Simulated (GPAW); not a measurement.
# X-ray absorption near the potassium K edge of KBr with and without a core hole

KBr, cubic, space group Pm3̄m (No. 221), with a = 4.043 Å. The absorbing K atom has eight Br at 3.50 Å and six K at 4.04 Å as nearest neighbours. The potassium K edge was computed with LDA in GPAW, from dipole transitions into the empty bands. The lines are broadened by a Gaussian of 0.9 eV full width that widens to 3.5 eV at 25 eV.

Both curves are for the same site and scaled to the same mean over the first 20 eV, so a change of the whole doesn't show. Each counts energy from its own lowest empty level, which the hole pulls down as well. On this axis features above it can thus move up, and out of the first few eV.

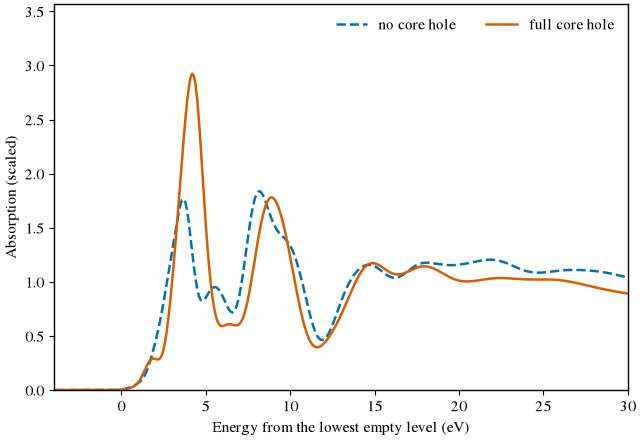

With the hole, the first 6 eV of the scaled curve hold 30 % more weight than without it. Point by point the curves differ by up to 61 % of the greatest height. A core hole attracts the excited electron and pulls the empty states of its atom down. The holes repeat every 5.7 Å, close enough that they may still act on each other. KBr normally takes another structure (Fm3̄m).

Wall times of the underlying runs (GPAW, LDA, KBr, cutoff 430 eV), all on 4 MPI ranks of Intel Xeon Platinum 8488C (Sapphire Rapids), shared host:

| run | atoms | k-mesh | spectrum's k-mesh | empty bands | core hole | wall time |
| --- | --- | --- | --- | --- | --- | --- |
| SCF | 2 | 6×6×6 | – | – | – | 4.4 s |
| core-level spectrum | 2 | 6×6×6 | 6×6×6 | 43 | – | 6.4 s |
| core-level spectrum | 4 | 5×5×5 | 6×6×6 | 82 | FCH | 16 s |
